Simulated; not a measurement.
# SbC: one candidate of a structure search

Where does this trial cell of SbC go when cell and atoms are let free?

Computed with an electronic-structure code (DFT PBE, scalar-relativistic, plane waves, PAW, unless a step's input says otherwise).

### 1 Starting point

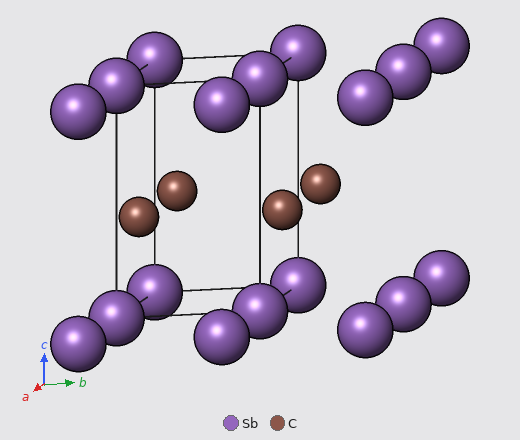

Start, viewed slightly off an axis; antimony purple, carbon brown. 2×2×1 cells are drawn. Atoms on the faces are drawn again on the opposite ones.

As a file:

```xyz
2
Lattice="3.0475 0.0000 0.0000 -1.5238 2.6392 0.0000 0.0000 0.0000 4.8437" Properties=species:S:1:pos:R:3 pbc="T T T"
Sb    0.0000    0.0000    0.0000
C     1.5238    0.8797    2.4218
```

A structure generator made this guess: species swapped into a database cell of ReOs (P-6m2, No. 187), with C on the Re sites and Sb on the Os sites. The dimensions are guesses.

### 2 A first look at the guess

Contents of input.yaml:

```yaml
crystal:
  lattice:
    - [3.04752482, 0.0, 0.0]
    - [-1.52376241, 2.63923391, 0.0]
    - [0.0, 0.0, 4.84365545]
  atoms:
    - { symbol: Sb, position: [0.0, 0.0, 0.0] }
    - { symbol: C, position: [0.66666667, 0.33333333, 0.5] }
basis:
  ecutwfc: 420
kpoints:
  mp_grid: { grid: [6, 6, 4] }
hamiltonian:
  xc: pbe
scf:
  occupations: { method: gaussian, width: 0.1 }
  lower_state_search: "off"
output:
  forces: true
  stress: true
  eigenvalues: true
```

Started as:

```
$ dft run input.yaml --threads 1 --pin off --max-ram 2560MiB --backend cpu --events-out ev --progress --plain --runs-dir out
```

Standard output, cut to the lines that bear on the results:

```text
Warning: RAYON_NUM_THREADS=1 ignored (pool sized by the plan → 1); use --threads N
[...]
Pseudopotentials: kind: paw
Pseudopotential: Sb, paw, valence charge 15, recommended cutoff 420 eV (normal), Sb.paw
Pseudopotential: C, paw, valence charge 4, recommended cutoff 420 eV (normal), C.paw
Functional definition: PBE
[...]
Crystal: 2 atoms, lattice volume = 38.958 Å³
Basis set: ecut = 420 eV, 761 PW (Γ), exchange–correlation on 48×48×72 points (8 copies of the dense FFT grid, shifted against one another)
Bands: 14, of which v1, the nominal top of the filled ones, is band 10 counted from 1 (9 counted from 0)
Symmetry: 12 space group operations
Space group: P-6m2 (ITA 187), of the structure as read, at distance tolerance 3.4e-5 Å
k-points: 21 of 144 (time reversal used)
[...]
SCF iter   1: F=—  HF=-6729.580393 eV  |F-HF|=—  |Δ(HF+E_count)|=         —  Δρ=5.73e-3  dr2=2.78e-2  ethr=1.77e-3  ⟨swp⟩=5.4  Hψ=1626  notcnv=0
[...]
SCF iter   6: F=-6729.576563 eV  HF=-6729.576563 eV  |F-HF|=8.75e-10  |Δ(HF+E_count)|=   1.21e-7  Δρ=2.28e-6  dr2=7.89e-10  ethr=4.21e-10  ⟨swp⟩=4.8  Hψ=1307  notcnv=0
[...]
SCF converged after 6 iterations
Free energy (F): -6729.576563 eV
[...]
E sigma→0 (E₀):  -6729.571458 eV
Entropy (-TS):   -0.010210 eV (-5.105 meV/atom)
Fermi energy:    8.969845 eV
[...]
--- Forces (eV/Å), atoms counted from 1 ---
  atom   1  Sb    -0.00000000     0.00000000     0.00000000
  atom   2  C      0.00000000    -0.00000000     0.00000000
[...]
--- Stress (GPa, compression-positive) ---
        2.700547       0.000000       0.000000
        0.000000       2.700547       0.000000
        0.000000       0.000000     -20.414613
  P = ⅓ Tr σ = -5.0045 GPa (-50.045 kbar)
--- Band table (eV; the first three rows and the last of 21) ---
  k-point 0: bands = ["-20.4235", "-20.4186", "-20.4186", "-20.2902", "-20.2902", "-4.3018", "0.5196", "4.0319", "11.0957", "11.0957", "13.5463", "16.6436", "16.6436", "18.3865"]
[...]
```

Wall time 2.3 s (1 thread of Arm Neoverse N1, shared host); peak memory 0.28 GiB.

Read-out: pressure -5.0 GPa, largest force 0.00 eV/Å, gap on this mesh none (metal). A cheap, loose relaxation comes first.

### 3 Rough relaxation on the coarse mesh

input.yaml: that of step 2 with these lines changed.

```diff
@@ -21 +21,6 @@
   eigenvalues: true
+relax:
+  adjacent_minimum: "off"
+  f_tol: 0.04
+  max_steps: 70
+  cell: { stress_tol: 0.4 }
```

Started as:

```
$ dft run input.yaml --threads 1 --pin off --max-ram 2560MiB --backend cpu --events-out ev --progress --plain --runs-dir out
```

Standard output:

```text
Warning: RAYON_NUM_THREADS=1 ignored (pool sized by the plan → 1); use --threads N
Engine: dft, aarch64-unknown-linux-gnu
[... 4 set-up lines as earlier in the session ...]
  parameter kappa = 0.804
  parameter beta = 0.06672455060314922
  exchange = pbe_x(kappa = kappa, mu = beta*pi^2/3)
  correlation = pbe_c(beta = beta)
Crystal: 2 atoms, lattice volume = 38.958 Å³
Basis set: ecut = 420 eV, 761 PW (Γ), exchange–correlation on 48×48×72 points (8 copies of the dense FFT grid, shifted against one another)
Bands: 14, of which v1, the nominal top of the filled ones, is band 10 counted from 1 (9 counted from 0)
[... 2 set-up lines as earlier in the session ...]
k-points: 21 of 144 (time reversal used)
Non-local potential: Sb, projectors of the file, l = 0: 2, l = 1: 2, l = 2: 2, l = 3: 2
Non-local potential: C, projectors of the file, l = 0: 2, l = 1: 2, l = 2: 1
PAW form: soft (Blöchl's): semilocal exchange-correlation on the pseudo side does not see the compensation charge
PAW one-centre angular grid: Sb, 590 points (default); XC on 64 Gauss nodes
PAW one-centre angular grid: C, 110 points (default); XC on 64 Gauss nodes
Initial density: superposition of atomic densities (neutral atoms: chi_scale 0, normalization atom), corrected by the library's trained network
Initial wavefunctions: pseudopotential atomic-orbital guess
Functional: x = pbe(κ = 0.804, μ = 0.2195149727645171), c = pbe(β = 0.06672455060314922)
SCF iter   1: F=—  HF=-6729.580393 eV  |F-HF|=—  |Δ(HF+E_count)|=         —  Δρ=5.73e-3  dr2=2.78e-2  ethr=1.77e-3  ⟨swp⟩=5.4  Hψ=1626  notcnv=0
preconditioner: auto → none  [insulator: Δε(μ)=0.114 eV  Ē_g=9.117 eV  σ=0.100 eV  W_gap=0.58  n_scr=8 (ndim 8)  ℏωp=17.8 eV  f_vac=0.000  D(μ)=1.84/eV (n_scr^D=22)  ε∞_Penn≈4.8]
SCF iter   2: F=—  HF=-6729.576644 eV  |F-HF|=—  |Δ(HF+E_count)|=   3.75e-3  Δρ=2.15e-3  dr2=2.55e-3  ethr=1.46e-4  ⟨swp⟩=1.2  Hψ=467  notcnv=0
SCF iter   3: F=—  HF=-6729.576545 eV  |F-HF|=—  |Δ(HF+E_count)|=   9.88e-5  Δρ=4.26e-4  dr2=7.31e-5  ethr=1.34e-5  ⟨swp⟩=1.3  Hψ=318  notcnv=0
SCF iter   4: F=—  HF=-6729.576557 eV  |F-HF|=—  |Δ(HF+E_count)|=   1.26e-5  Δρ=1.23e-4  dr2=2.95e-6  ethr=3.85e-7  ⟨swp⟩=2.7  Hψ=501  notcnv=0
iter 5 did not close the SCF: its close was put off for the readings that it lacked (scf_convergence_deferred on its scf_iter line)
SCF iter   5: F=-6729.576563 eV  HF=-6729.576563 eV  |F-HF|=9.61e-8  |Δ(HF+E_count)|=   5.59e-6  Δρ=1.96e-5  dr2=8.00e-8  ethr=1.55e-8  ⟨swp⟩=2.0  Hψ=376  notcnv=0
SCF iter   6: F=-6729.576563 eV  HF=-6729.576563 eV  |F-HF|=8.75e-10  |Δ(HF+E_count)|=   1.21e-7  Δρ=2.28e-6  dr2=7.89e-10  ethr=4.21e-10  ⟨swp⟩=4.8  Hψ=1307  notcnv=0
SCF 1 converged in 6 iterations: F = -6729.576563 eV  dr2 = 7.89e-10
relax step   1: F+E_penalty+E_count = -6729.57656305 eV  Δ(F+E_penalty+E_count) = +0.000e0 eV  max|allowed force component| = 8.327e-17 eV/Å  Δτ_max = 0.0000 Å  P = -5.005 GPa  Ω = 38.958 Å³  (6 SCF iters, dr2 threshold 1.00e-7 eV, accepted)
Crystal: 2 atoms, lattice volume = 37.565 Å³
Basis set: ecut = 420 eV, 735 PW (Γ), exchange–correlation on 48×48×72 points (8 copies of the dense FFT grid, shifted against one another)
Initial density: handed on by an earlier stage of this run
Initial wavefunctions: those handed on with the density
iter 1 solved again at ethr=2.34e-4 eV; its pass at ethr=3.10e-3 eV (dr2=4.46e-2 eV) is discarded
SCF iter   1: F=—  HF=-6729.865641 eV  |F-HF|=—  |Δ(HF+E_count)|=         —  Δρ=6.74e-3  dr2=4.50e-2  ethr=2.34e-4  ⟨swp⟩=1.0  Hψ=2044  notcnv=0
preconditioner: auto → none  [metal: Δε(μ)=0.052 eV  Ē_g=9.308 eV  σ=0.100 eV  W_gap=0.29  n_scr=8 (ndim 8)  ℏωp=18.2 eV  f_vac=0.000  D(μ)=2.02/eV (n_scr^D=22)]
SCF iter   2: F=—  HF=-6729.859931 eV  |F-HF|=—  |Δ(HF+E_count)|=   5.71e-3  Δρ=2.51e-3  dr2=4.34e-3  ethr=2.34e-4  ⟨swp⟩=1.0  Hψ=294  notcnv=0
SCF iter   3: F=—  HF=-6729.859458 eV  |F-HF|=—  |Δ(HF+E_count)|=   4.73e-4  Δρ=6.63e-4  dr2=2.56e-4  ethr=2.29e-5  ⟨swp⟩=1.1  Hψ=297  notcnv=0
SCF iter   4: F=—  HF=-6729.859472 eV  |F-HF|=—  |Δ(HF+E_count)|=   1.40e-5  Δρ=1.30e-4  dr2=2.27e-6  ethr=1.35e-6  ⟨swp⟩=1.8  Hψ=325  notcnv=0
SCF iter   5: F=—  HF=-6729.859478 eV  |F-HF|=—  |Δ(HF+E_count)|=   6.01e-6  Δρ=1.86e-5  dr2=1.60e-7  ethr=1.19e-8  ⟨swp⟩=2.9  Hψ=504  notcnv=0
SCF iter   6: F=-6729.859478 eV  HF=-6729.859478 eV  |F-HF|=8.18e-10  |Δ(HF+E_count)|=   7.33e-9  Δρ=4.22e-6  dr2=4.56e-9  ethr=8.44e-10  ⟨swp⟩=2.9  Hψ=1108  notcnv=0
the search or the solves at the SCF's close seem to have found levels that the self-consistency loop had missed (the run counts 1). By its estimate they hold under 1e-12 electrons; where the run keeps them, the occupations were computed again with them
SCF 2 converged in 6 iterations: F = -6729.859478 eV  dr2 = 4.56e-9
relax step   2: F+E_penalty+E_count = -6729.85947790 eV  Δ(F+E_penalty+E_count) = -2.829e-1 eV  max|allowed force component| = 7.401e-17 eV/Å  Δτ_max = 0.0000 Å  P = -5.348 GPa  Ω = 37.565 Å³  energy of the carried Pulay correction = +1.352e-3 eV  (6 SCF iters, dr2 threshold 2.00e-7 eV, accepted)
Crystal: 2 atoms, lattice volume = 36.258 Å³
Basis set: ecut = 420 eV, 699 PW (Γ), exchange–correlation on 48×48×72 points (8 copies of the dense FFT grid, shifted against one another)
iter 1 solved again at ethr=2.12e-4 eV; its pass at ethr=3.10e-3 eV (dr2=4.03e-2 eV) is discarded
SCF iter   1: F=—  HF=-6730.177440 eV  |F-HF|=—  |Δ(HF+E_count)|=         —  Δρ=7.04e-3  dr2=4.08e-2  ethr=2.12e-4  ⟨swp⟩=1.0  Hψ=2030  notcnv=0
preconditioner: auto → none  [metal: Δε(μ)=0.071 eV  Ē_g=9.545 eV  σ=0.100 eV  W_gap=0.37  n_scr=8 (ndim 8)  ℏωp=18.5 eV  f_vac=0.000  D(μ)=1.96/eV (n_scr^D=22)]
SCF iter   2: F=—  HF=-6730.171190 eV  |F-HF|=—  |Δ(HF+E_count)|=   6.25e-3  Δρ=2.96e-3  dr2=5.97e-3  ethr=2.12e-4  ⟨swp⟩=1.1  Hψ=296  notcnv=0
SCF iter   3: F=—  HF=-6730.170264 eV  |F-HF|=—  |Δ(HF+E_count)|=   9.27e-4  Δρ=5.15e-4  dr2=1.15e-4  ethr=3.14e-5  ⟨swp⟩=1.4  Hψ=303  notcnv=0
SCF iter   4: F=—  HF=-6730.170288 eV  |F-HF|=—  |Δ(HF+E_count)|=   2.47e-5  Δρ=1.15e-4  dr2=1.89e-6  ethr=6.07e-7  ⟨swp⟩=2.0  Hψ=355  notcnv=0
iter 5 did not close the SCF: its close was put off for the readings that it lacked (scf_convergence_deferred on its scf_iter line)
SCF iter   5: F=-6730.170292 eV  HF=-6730.170292 eV  |F-HF|=6.19e-8  |Δ(HF+E_count)|=   3.97e-6  Δρ=1.31e-5  dr2=7.91e-8  ethr=9.95e-9  ⟨swp⟩=2.6  Hψ=455  notcnv=0
SCF iter   6: F=-6730.170292 eV  HF=-6730.170292 eV  |F-HF|=1.44e-9  |Δ(HF+E_count)|=   1.06e-8  Δρ=3.36e-6  dr2=2.60e-9  ethr=4.16e-10  ⟨swp⟩=2.9  Hψ=1112  notcnv=0
SCF 3 converged in 6 iterations: F = -6730.170292 eV  dr2 = 2.60e-9
relax step   3: F+E_penalty+E_count = -6730.17029226 eV  Δ(F+E_penalty+E_count) = -3.108e-1 eV  max|allowed force component| = 6.939e-17 eV/Å  Δτ_max = 0.0000 Å  P = -5.083 GPa  Ω = 36.258 Å³  energy of the carried Pulay correction = +2.672e-3 eV  (6 SCF iters, dr2 threshold 2.00e-7 eV, accepted)
[... from here on, the SCF cycles and remarks between the steps are left out ...]
relax step   4: F+E_penalty+E_count = -6730.53128201 eV  Δ(F+E_penalty+E_count) = -3.610e-1 eV  max|allowed force component| = 1.249e-16 eV/Å  Δτ_max = 0.0000 Å  P = -4.914 GPa  Ω = 34.781 Å³  energy of the carried Pulay correction = +4.171e-3 eV  (6 SCF iters, dr2 threshold 2.00e-7 eV, accepted)
relax step   5: F+E_penalty+E_count = -6730.94522175 eV  Δ(F+E_penalty+E_count) = -4.139e-1 eV  max|allowed force component| = 2.822e-16 eV/Å  Δτ_max = 0.0000 Å  P = -4.025 GPa  Ω = 33.455 Å³  energy of the carried Pulay correction = +5.584e-3 eV  (6 SCF iters, dr2 threshold 2.00e-7 eV, accepted)
relax step   6: F+E_penalty+E_count = -6731.29409903 eV  Δ(F+E_penalty+E_count) = -3.489e-1 eV  max|allowed force component| = 3.701e-17 eV/Å  Δτ_max = 0.0000 Å  P = -2.644 GPa  Ω = 32.098 Å³  energy of the carried Pulay correction = +7.069e-3 eV  (6 SCF iters, dr2 threshold 2.00e-7 eV, accepted)
relax step   7: F+E_penalty+E_count = -6731.58290696 eV  Δ(F+E_penalty+E_count) = -2.888e-1 eV  max|allowed force component| = 1.480e-16 eV/Å  Δτ_max = 0.0000 Å  P = -1.144 GPa  Ω = 30.638 Å³  energy of the carried Pulay correction = +8.701e-3 eV  (6 SCF iters, dr2 threshold 2.00e-7 eV, accepted)
relax step   8: F+E_penalty+E_count = -6731.72847117 eV  Δ(F+E_penalty+E_count) = -1.456e-1 eV  max|allowed force component| = 1.110e-16 eV/Å  Δτ_max = 0.0000 Å  P = +3.881 GPa  Ω = 29.358 Å³  energy of the carried Pulay correction = +1.022e-2 eV  (6 SCF iters, dr2 threshold 2.00e-7 eV, accepted)
relax step   9: F+E_penalty+E_count = -6731.66555439 eV  Δ(F+E_penalty+E_count) = +6.292e-2 eV  max|allowed force component| = 5.551e-17 eV/Å  Δτ_max = 0.0000 Å  P = -7.937 GPa  Ω = 32.840 Å³  energy of the carried Pulay correction = +6.839e-3 eV  (6 SCF iters, dr2 threshold 2.00e-7 eV, rejected (line search))
relax step  10: F+E_penalty+E_count = -6731.73833395 eV  Δ(F+E_penalty+E_count) = -9.863e-3 eV  max|allowed force component| = 1.110e-16 eV/Å  Δτ_max = 0.0000 Å  P = -0.386 GPa  Ω = 30.405 Å³  energy of the carried Pulay correction = +9.157e-3 eV  (7 SCF iters, accepted)
relax step  11: F+E_penalty+E_count = -6731.73865756 eV  Δ(F+E_penalty+E_count) = -3.236e-4 eV  max|allowed force component| = 1.480e-16 eV/Å  Δτ_max = 0.0000 Å  P = -0.060 GPa  Ω = 30.302 Å³  energy of the carried Pulay correction = +9.253e-3 eV  (6 SCF iters, dr2 threshold 2.00e-7 eV, accepted)
relax step  12: F+E_penalty+E_count = -6731.74312086 eV  Δ(F+E_penalty+E_count) = -4.463e-3 eV  max|allowed force component| = 7.401e-17 eV/Å  Δτ_max = 0.0000 Å  P = +0.112 GPa  Ω = 30.302 Å³  stress off target by 4.42e-1 GPa  SCF on the basis re-selected at this cell (its energy is not comparable with the rows above)  (6 SCF iters)
relax step  13: F+E_penalty+E_count = -6731.74320587 eV  Δ(F+E_penalty+E_count) = -8.500e-5 eV  max|allowed force component| = 1.110e-16 eV/Å  Δτ_max = 0.0000 Å  P = +0.013 GPa  Ω = 30.345 Å³  energy of the carried Pulay correction = -5.287e-5 eV  (6 SCF iters, dr2 threshold 2.00e-7 eV, accepted)
iter 1 solved again at ethr=6.57e-8 eV; its pass at ethr=3.10e-3 eV (dr2=1.25e-5 eV) is discarded
SCF iter   1: F=—  HF=-6731.743296 eV  |F-HF|=—  |Δ(HF+E_count)|=         —  Δρ=1.34e-5  dr2=6.87e-9  ethr=6.57e-8  ⟨swp⟩=2.9  Hψ=2279  notcnv=0
preconditioner: auto → none  [insulator: Δε(μ)=0.178 eV  Ē_g=23.485 eV  σ=0.100 eV  W_gap=0.69  n_scr=8 (ndim 8)  ℏωp=29.4 eV  f_vac=0.000  D(μ)=0.44/eV (n_scr^D=0)  ε∞_Penn≈2.6]
SCF iter   2: F=—  HF=-6731.743298 eV  |F-HF|=—  |Δ(HF+E_count)|=   2.33e-6  Δρ=6.78e-6  dr2=1.56e-9  ethr=3.62e-11  ⟨swp⟩=2.0  Hψ=493  notcnv=0
iter 3 did not close the SCF: its close was put off for the readings that it lacked (scf_convergence_deferred on its scf_iter line)
SCF iter   3: F=-6731.743298 eV  HF=-6731.743298 eV  |F-HF|=1.46e-11  |Δ(HF+E_count)|=   1.44e-8  Δρ=8.62e-7  dr2=1.00e-10  ethr=8.23e-12  ⟨swp⟩=2.5  Hψ=448  notcnv=0
iter 4 did not close the SCF: its close was put off for the readings that it lacked (scf_convergence_deferred on its scf_iter line)
SCF iter   4: F=-6731.743298 eV  HF=-6731.743298 eV  |F-HF|=5.46e-12  |Δ(HF+E_count)|=  5.64e-11  Δρ=2.08e-7  dr2=6.51e-12  ethr=1.00e-12  ⟨swp⟩=2.7  Hψ=517  notcnv=0
iter 5 did not close the SCF: its close was put off for the readings that it lacked (scf_convergence_deferred on its scf_iter line)
SCF iter   5: F=-6731.743298 eV  HF=-6731.743298 eV  |F-HF|=0.00e0  |Δ(HF+E_count)|=  5.46e-12  Δρ=3.84e-8  dr2=3.42e-13  ethr=1.00e-12  ⟨swp⟩=1.0  Hψ=294  notcnv=0
iter 6 did not close the SCF: its close was put off for the readings that it lacked (scf_convergence_deferred on its scf_iter line)
SCF iter   6: F=-6731.743298 eV  HF=-6731.743298 eV  |F-HF|=2.73e-12  |Δ(HF+E_count)|=  3.64e-12  Δρ=9.97e-9  dr2=2.17e-14  ethr=1.00e-12  ⟨swp⟩=1.0  Hψ=294  notcnv=0
SCF iter   7: F=-6731.743298 eV  HF=-6731.743298 eV  |F-HF|=9.09e-13  |Δ(HF+E_count)|=  3.64e-12  Δρ=2.50e-9  dr2=1.38e-15  ethr=1.00e-12  ⟨swp⟩=1.0  Hψ=672  notcnv=0
SCF 14 converged in 7 iterations: F = -6731.743298 eV  dr2 = 1.38e-15
relax step  14: F+E_penalty+E_count = -6731.74329827 eV  Δ(F+E_penalty+E_count) = -9.241e-5 eV  max|allowed force component| = 1.110e-16 eV/Å  Δτ_max = 0.0000 Å  P = +0.015 GPa  Ω = 30.345 Å³  stress off target by 4.98e-2 GPa  SCF on the basis re-selected at this cell (its energy is not comparable with the rows above)  (7 SCF iters)
basis re-selected at this cell: Δ(F+E_penalty+E_count) = -9.241e-5 eV, ΔP = +0.002 GPa vs the last step (what re-selecting the basis moved, of the pressure what is left beyond the Pulay correction that the steps carried, after the strain that the cell walked since its last selection, with what the two solves' SCF thresholds leave and, on support functions, any second-order correction that the steps lacked; it is no measure of the basis error at this ecutwfc). This SCF's stress stands 4.98e-2 GPa from its target on what of the cell is left free (relax.cell.stress_tol is 4.00e-1 GPa) and its largest allowed force component is 1.11e-16 eV/Å (relax.f_tol is 4.00e-2 eV/Å): within both
SCF converged after 7 iterations
Free energy (F): -6731.743298 eV
Harris-Foulkes:  -6731.743298 eV  (|F-HF|=9.09e-13)
Internal energy: -6731.741118 eV  (E = F + TS)
E sigma→0 (E₀):  -6731.742208 eV
Entropy (-TS):   -0.002180 eV (-1.090 meV/atom)
Fermi energy:    12.498657 eV
--- Per-component energies (eV) ---
  E_band       = -102.130143
  E_kinetic    = 289.787969
  E_local      = -1403.540848  (includes V_loc(G=0)·N_el)
  E_nonlocal   = 390.565279
  E_hartree    = 638.148931
  E_xc         = -185.654402
  E_vxc        = -154.765538  (∫ρ·V_xc dr)
  E_paw        = -4674.024979  (= ΣΔE_a)
  E_vpaw       = -500.474868  (= ΣTr[D̂ρ^β])
  E_aug_tail   = 0.000003  (compensation charges beyond the density's cutoff)
  E_ewald      = -1787.023071
  E_smearing   = -0.002180  (= −TS)
  E_closure    = 0.000000  (closes the sum)
  Σ components = -6731.743298   (vs F -6731.743298, Δ=0.00e0)
--- Forces (eV/Å), atoms counted from 1 ---
  atom   1  Sb     0.00000000     0.00000000     0.00000000
  atom   2  C      0.00000000    -0.00000000     0.00000000
  max |Σ_I F_I| component: 7.40e-17 eV/Å
--- Stress (GPa, compression-positive) ---
       -0.001957      -0.000000       0.000000
       -0.000000      -0.001957       0.000000
        0.000000       0.000000       0.049785
  P = ⅓ Tr σ = 0.0153 GPa (0.153 kbar)
--- Band table (eV; the first three rows and the last of 21) ---
  k-point 0: bands = ["-16.5491", "-16.5063", "-16.5063", "-16.4025", "-16.4025", "-2.3559", "10.0173", "10.1833", "12.1878", "12.1878", "17.7804", "17.7804", "18.9250", "21.7709"]
  k-point 1: bands = ["-16.5035", "-16.5035", "-16.4937", "-16.4201", "-16.4201", "-1.4753", "5.2869", "12.6713", "12.6713", "13.5632", "18.1174", "18.1174", "18.5653", "23.1910"]
  k-point 2: bands = ["-16.5008", "-16.5008", "-16.4381", "-16.4376", "-16.4376", "1.1011", "1.1862", "13.2585", "13.2585", "15.9337", "16.0375", "18.3460", "18.3460", "24.0587"]
  k-point 20: bands = ["-16.4804", "-16.4717", "-16.4608", "-16.4542", "-16.3797", "3.9736", "6.1356", "7.0887", "7.3232", "10.3088", "10.3655", "19.6941", "20.9384", "23.3261"]
--- Relaxed structure (12 steps of the walk, 11 accepted, 2 SCFs on fresh bases) ---
  F+E_penalty+E_count = -6731.74329827 eV   max|allowed force component| = 1.110e-16 eV/Å   (the final SCF, on the basis selected at the relaxed cell)
  cell:  # Å, volume = 30.3447 Å³
    - [3.2999647070164717, 3.6935756398057856e-33, 0.0]
    - [-1.6499823535082359, 2.8578532678683364, 0.0]
    - [0.0, 0.0, 3.217611460871556]
  atoms:
    - { symbol: Sb, position: [1.8503717008154225e-17, -1.8503717008154228e-17, 0.0] }
    - { symbol: C, position: [0.6666666666666665, 0.3333333333333333, 0.49999999999999994] }
```

Wall time 35 s (1 thread of Arm Neoverse N1, shared host); peak memory 0.3 GiB.

The steps of the relaxation:

| step | energy from step 1 (eV/cell) | largest force component (eV/Å) | pressure (GPa) | volume (Å³) |
| --- | --- | --- | --- | --- |
| 1 | 0.0000 | 0.0000 | -5.00 | 38.96 |
| 2 | -0.2829 | 0.0000 | -5.35 | 37.57 |
| 3 | -0.5937 | 0.0000 | -5.08 | 36.26 |
| 4 | -0.9547 | 0.0000 | -4.91 | 34.78 |
| 5 | -1.3687 | 0.0000 | -4.03 | 33.46 |
| 6 | -1.7175 | 0.0000 | -2.64 | 32.10 |
| 7 | -2.0063 | 0.0000 | -1.14 | 30.64 |
| 8 | -2.1519 | 0.0000 | 3.88 | 29.36 |
| 9 | -2.0890 | 0.0000 | -7.94 | 32.84 |
| 10 | -2.1618 | 0.0000 | -0.39 | 30.41 |
| 11 | -2.1621 | 0.0000 | -0.06 | 30.30 |
| 12 | -2.1666 | 0.0000 | 0.11 | 30.30 |
| 13 | -2.1666 | 0.0000 | 0.01 | 30.34 |
| 14 | -2.1667 | 0.0000 | 0.02 | 30.34 |

Step 1 is the start. Steps 12, 14 each repeat the geometry before them on a plane-wave basis chosen anew, so the energy can jump there without any move. Step 9 was tried and not accepted.

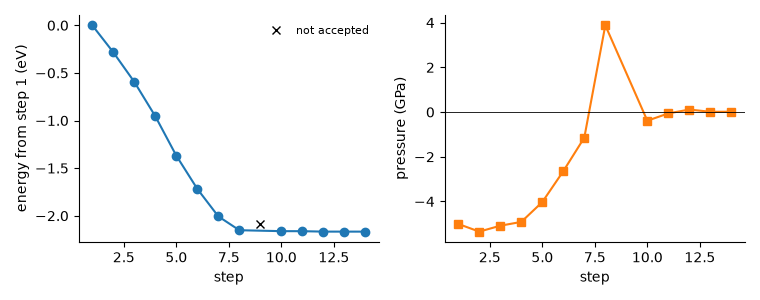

Energy and pressure along the relaxation.

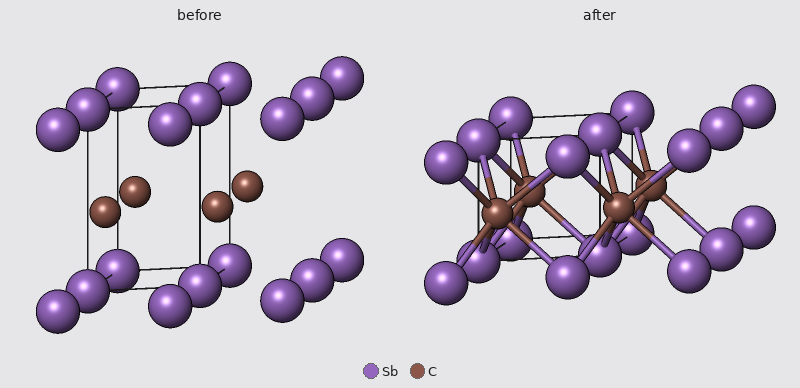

Before and after, at one scale.

|  | before | after | change |
| --- | --- | --- | --- |
| a (Å) | 3.048 | 3.300 | +8.3 % |
| b (Å) | 3.048 | 3.300 | +8.3 % |
| c (Å) | 4.844 | 3.218 | -33.6 % |
| volume (Å³/atom) | 19.48 | 15.17 | -22.1 % |
| shortest distance (Å) | 2.994 | 2.494 | -16.7 % |
| space group (0.01 Å) | P-6m2 | P-6m2 | same |

The run keeps the 12 symmetry operations of the start, so it could not have lowered the symmetry.

(Continued in part 2 of 2.)
